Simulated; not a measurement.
System: Ca3Mg.

Space group I4/mmm. The cell comes from a database of computed structures, not from a measurement.

```
Ca Mg
1.0
     5.28329    0.00000    0.00000
     0.00000    5.28329    0.00000
     0.00000    0.00000   10.59169
Ca Mg
6 2
Direct
  0.50000 0.50000 0.00000
  0.00000 0.00000 0.50000
  0.50000 0.00000 0.25000
  0.00000 0.50000 0.75000
  0.00000 0.50000 0.25000
  0.50000 0.00000 0.75000
  0.00000 0.00000 0.00000
  0.50000 0.50000 0.50000
```

Computed with DFT r2SCAN, scalar-relativistic, plane waves, PAW.

Q: How does the converged density differ from a superposition of free atoms?

A: Over the whole cell, outside the masked cores, the largest gain, 0.02 e/Å³, lies 2.6 Å from a calcium nucleus and 2.6 Å from a magnesium one, and the largest loss lies at the edge of the masked core of Mg.
In all about 0.15 e an atom is rearranged against the free atoms.

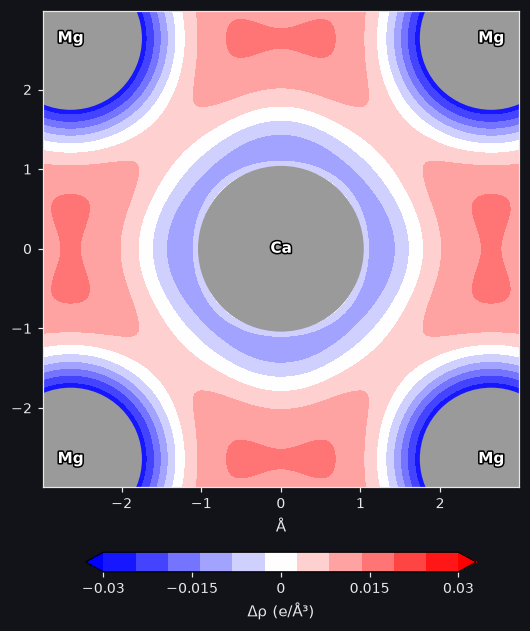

Computed deformation density: a map on the (001) plane of the conventional cell, with grey discs over the atomic cores.

Cores are masked to 1.0 Å (Ca) and 0.9 Å (Mg).

In a PAW calculation such maps are meaningful between the atoms, not at the nuclei.

Run time: 85 s on 1 thread of Arm Neoverse N1, on a shared host, peak memory 0.79 GiB.
